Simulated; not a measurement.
# H_i (antibonding, by N) (+1) in a 72-atom cell of GaN (P6_3mc), part 2 of 2

Wanted: the geometry of H_i (antibonding, by N) at charge +1 in GaN (P6_3mc), and the states that it brings. We take a cell of 72 host atoms with 1 H put in.

Plane-wave PAW DFT, r2SCAN; relaxation and single points of a defect supercell at fixed charge in a uniform background.

So far: The starting structure; Geometry, r2SCAN.

## Step 3: Single point on the relaxed structure

Level of this step: plane-wave PAW DFT, r2SCAN; single point of a charged defect supercell on the structure relaxed with r2SCAN; PAW set soft_1.

The relaxed structure is kept and the sampling changed to a 2×2×2 shifted mesh. This run also reports how far each state near the gap is spread.

The sampling is now a 2×2×2 shifted mesh.

qp1.point/input.yaml reads:

```yaml
crystal:
  checkpoint: "../qp1.relax.run"
  host: checkpoint
total_charge: 1
basis:
  ecutwfc: 500
  xc_grid: 2
hamiltonian:
  xc: r2scan
  pseudopotentials: { kind: paw, paw: { folder: soft_1 } }
kpoints:
  mp_grid: { grid: [2, 2, 2], shift: [0.5, 0.5, 0.5] }
scf:
  occupations: { method: fermi_dirac, width: 0.01 }
  max_iter: 60
output:
  forces: true
  eigenvalues: true
  charged_corrections:
    epsilon: [5.83, 5.83, 6.02]
    static_epsilon: [10.1, 10.1, 11.19]
    defect_position: [0.614274, 0.561881, 0.405413]
  eigenstates: { localisation: true }
  populations: true
  band_densities: [{ bands: [v1, v1] }, { bands: [c1, c1] }]
  write_density: true
  write_potential: true
  volumetric_format: npy
checkpoint:
  read: "../qp1.relax.run"
  write: "../qp1.point.run"
  compress: false
  write_wavefunctions: false
  write_every: 100000
```

Launch:

```bash
dft run input.yaml --threads 8 --pin off --max-ram 15073MiB --backend cpu --events-out ev --progress --plain --runs-dir out
```

Numbers of over 12 decimals in the logs are rounded to 6 here.

Log:

```text
[...]
crystal.checkpoint: the structure is that of <dir>, a `relax` run, at its step 11: its result, under r2scan at a charge of 1 e; 73 atoms read, 0 with a starting moment; crystal.structure_sha256 for this input is
[...]
Crystal: 73 atoms, lattice volume = 856.248 Å³
Basis set: ecut = 500 eV, 21801 PW (Γ), exchange–correlation on 144×144×160 points (8 copies of the dense FFT grid, shifted against one another)
Bands: 397, of which v1, the nominal top of the filled ones, is band 324 counted from 1 (323 counted from 0)
Symmetry: 1 space group operations
[...]
k-points: 4 of 8 (time reversal used)
[...]
SCF iter   7: F=-150374.167748 eV  HF=-150374.167748 eV  |F-HF|=4.27e-8  |Δ(HF+E_count)|=   1.44e-7  Δρ=2.69e-6  dr2=5.58e-8  dr2_τ=6.85e-9  ethr=1.54e-11  ⟨swp⟩=7.5  Hψ=11178  notcnv=0
SCF 1 converged in 7 iterations: F = -150374.167748 eV  dr2 = 5.58e-8
[...]
SCF converged after 7 iterations
Free energy (F): -150374.167748 eV
[...]
Internal energy: -150374.167748 eV  (E = F + TS)
E sigma→0 (E₀):  -150374.167748 eV
Fermi energy:    10.219384 eV
[...]
--- Forces (eV/Å), atoms counted from 1 ---
  atom   1  Ga    -0.01064275    -0.00329828     0.00566008
  atom   2  Ga     0.00161872    -0.00820082     0.00401608
  [... 30 atoms left out ...]
  atom  33  Ga    -0.00811006     0.00770712     0.00415904
  atom  34  Ga     0.00328707    -0.00122483    -0.00582673
  atom  35  N     -0.05362102     0.14130864    -0.10382863
  atom  36  N     -0.00750593     0.00674934    -0.01060826
  [... 6 atoms left out ...]
  atom  43  N      0.00939744    -0.01279116    -0.00857916
  [... 14 atoms left out ...]
  atom  58  Ga     0.02715916     0.01422409     0.00523678
  [... 1 atom left out ...]
  atom  60  N     -0.01555936    -0.00695416    -0.01382571
  [... 5 atoms left out ...]
  atom  66  Ga     0.01212008     0.00100844     0.00458691
  atom  67  N      0.05865387    -0.00454617     0.02438442
  [... 5 atoms left out ...]
  atom  73  H     -0.02659342    -0.13665855     0.04415691
  max |Σ_I F_I| component: 5.62e-3 eV/Å
[...]
F Makov-Payne    = n/a  (the rows are of the electrons' constant alone; dft place-levels tells what screens the charge)
[...]
--- Band table (eV) ---
[...]
[... further k-points left out ...]
--- Löwdin populations: 73 sites ---
  site symbol       q [e]
     0     Ga     12.1473
     1     Ga     12.1477
  [... 30 atoms left out ...]
    32     Ga     12.1471
    33     Ga     12.1476
    34      N      5.7907
    35      N      5.8012
  [... 6 atoms left out ...]
    42      N      5.8039
  [... 14 atoms left out ...]
    57     Ga     12.1471
  [... 1 atom left out ...]
    59      N      5.8013
  [... 5 atoms left out ...]
    65     Ga     12.1605
    66      N      5.8041
  [... 5 atoms left out ...]
    72      H      0.6987
  spilling = 0.001732 (of n_electrons = 648.000000)
--- Band densities, each state counted as filled ---
  window                                       electrons  max residual (eV)  cut levels
  bands: [v1, v1]                               2.000000             1.3e-9           0
  bands: [c1, c1]                               2.000000             1.5e-4           0
```

Elapsed: 2 min, on 8 threads of Arm Neoverse V1, shared host; peak memory 7.6 GiB.

Under r2SCAN at a 2×2×2 shifted mesh the largest force component on this structure is 0.14 eV/Å, so it isn't at rest in these settings.

States next to the filling edge at the first k-point, on the run's own zero (eigenstates.tsv). The participation number counts the atoms that a state is spread over, of 73; bands count from 0.

```csv
spin,band,energy (eV),occupation,participation,largest share on,share
both,318,8.196,2.00,39.2,N71,0.05
both,319,8.231,2.00,41.4,N31,0.05
both,320,8.252,2.00,47.1,N28,0.03
both,321,8.298,2.00,41.7,N12,0.04
both,322,8.488,2.00,45.1,N72,0.03
both,323,8.540,2.00,44.0,N23,0.04
both,324,12.350,0.00,66.6,Ga26,0.03
both,325,13.048,0.00,34.3,Ga26,0.11
both,326,13.188,0.00,61.3,N43,0.03
both,327,13.347,0.00,45.9,Ga26,0.07
both,328,13.521,0.00,60.7,Ga34,0.03
```

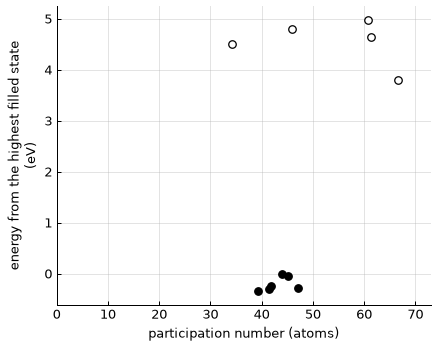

States next to the filling edge at the first k-point: energy against spread. Filled marks are occupied, open marks empty.

Under r2SCAN at the first k-point of a 2×2×2 shifted mesh, the highest filled state is spread over 44 of 73 atoms, and the lowest empty one, 3.81 eV above it, is spread over 67 of 73 atoms.

Valence electrons by atom (Löwdin), nearest atoms first, with the excess over far atoms of the same element, which can also hold differences between inequivalent host sites (the log counts sites from 0):

```csv
atom,distance from the centre (Å),electrons,excess
H73,0.16,0.699,-
N35,0.88,5.791,-0.009
Ga34,2.04,12.148,-0.004
Ga58,2.04,12.147,-0.004
Ga33,2.08,12.147,-0.004
N67,2.44,5.804,0.004
N43,2.45,5.804,0.004
N36,2.81,5.801,0.002
```

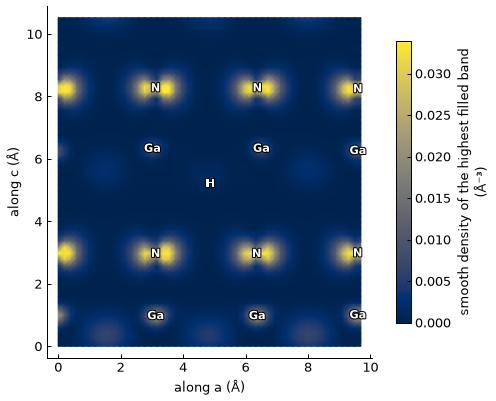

Smooth density of the highest filled band in the ac plane at fractional y = 0.562, through the centre, with atoms of Ga and N and H within 0.45 Å of it.

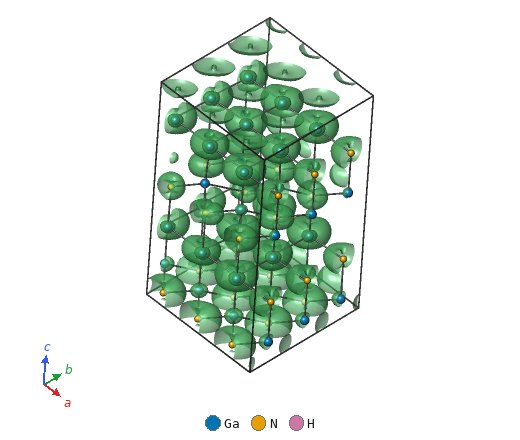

Surface of smooth density of the highest filled band = 0.005 Å⁻³, which holds about 70 % of the integral of its size. H lies hidden behind other atoms in this view.

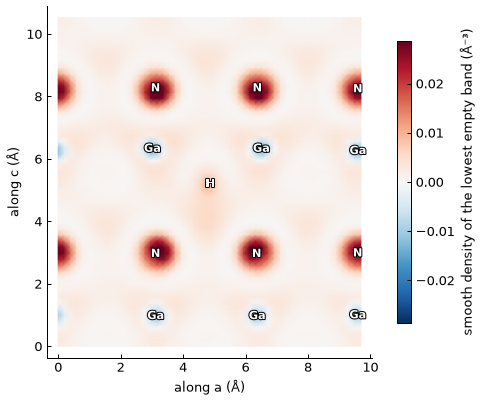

Smooth density of the lowest empty band in the ac plane at fractional y = 0.562, through the centre, with atoms of Ga and N and H within 0.45 Å of it.

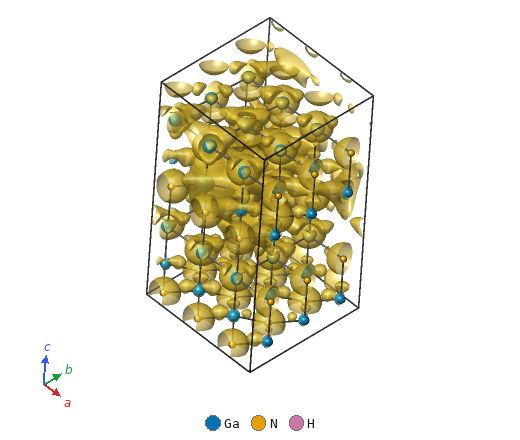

Surfaces of smooth density of the lowest empty band = ±0.0032 Å⁻³, which hold about 50 % of the integral of its size. The two colours are the two signs. H lies hidden behind other atoms in this view.

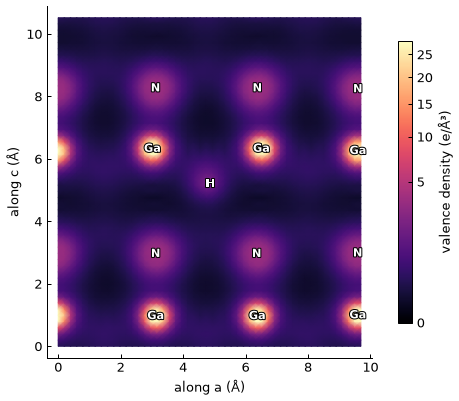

Valence density in the ac plane at fractional y = 0.562, through the centre, with atoms of Ga and N and H within 0.45 Å of it. It is the smooth field of the valence electrons, not physical close to the nuclei. The colour scale is stretched toward low values.

From the caveats of place-levels on the r2SCAN run of this state at a 2×2×2 shifted mesh, each cut to its opening words:

- charge +1: it parts from the run at its places by a charge that spreads by about 3.6 Å along one vector (1.5 Å or more is wide), by its potential at epsilon [5.83, 5.83, [...]

## Step 4: Summary of results

| Quantity | Value |
| --- | --- |
| charge | +1 |
| total moment | none, the run has no spin polarisation |
| energy gained in the first finished relaxation of this state as set up | 2.61 eV, from the start as set up |
| largest displacement from the places given at the start | 0.16 Å |
| neighbours of H73 | N 1.04, Ga 2.08, Ga 2.09, Ga 2.11, N 2.34, N 2.36 Å |
| highest filled state at the first k-point | spread over 44 of 73 atoms |
| lowest empty state at the first k-point | 3.81 eV above it, spread over 67 of 73 atoms |

At charge +1 the cell relaxes by 2.61 eV from its start (a figure that depends in part on that start) in its first finished relaxation; after the last one (r2SCAN) atoms stand up to 0.16 Å from the places given at the start; at the first k-point the highest filled state is spread over 44 of 73 atoms and the lowest empty one lies 3.81 eV above it. place-levels (r2SCAN) holds charge +1 at 0 μB, and puts (+1/0) at 2.83 eV (with band filling) (no change of the lowest state) above the valence top, with a gap of 2.04 eV. The energy fell by 2.611 eV from the randomly displaced start; against the sites as typed, Ga33 ends farthest off, by 0.16 Å, once the mean shift is taken out. Against a neutral run at the same places, place-levels reads the difference in charge as wide (3.62 Å where it is widest against the cell, wide from 1.45 Å); the carrier so read can be that of either run. Keep in mind: r2SCAN makes the gap too small and tends to spread out bound carriers; force components of up to 0.14 eV/Å remain in a run at the final settings.

[Logs are printed without paths, hosts, clocks, repeated set-up lines and the standing remarks that a program may print on its own settings, such as how far it seeks lower states.]

[Hosts, paths, dates, database ids (printed as entryN), source tags and the programs' standing remarks are cut or masked in the printed files.]

[A defect's name tells the site on which it was built; relaxed atoms can leave that site.]

[For some hosts the program warned that the k-mesh of the response run may be too coarse for force constants and the static dielectric constant; such warnings are not shown here.]
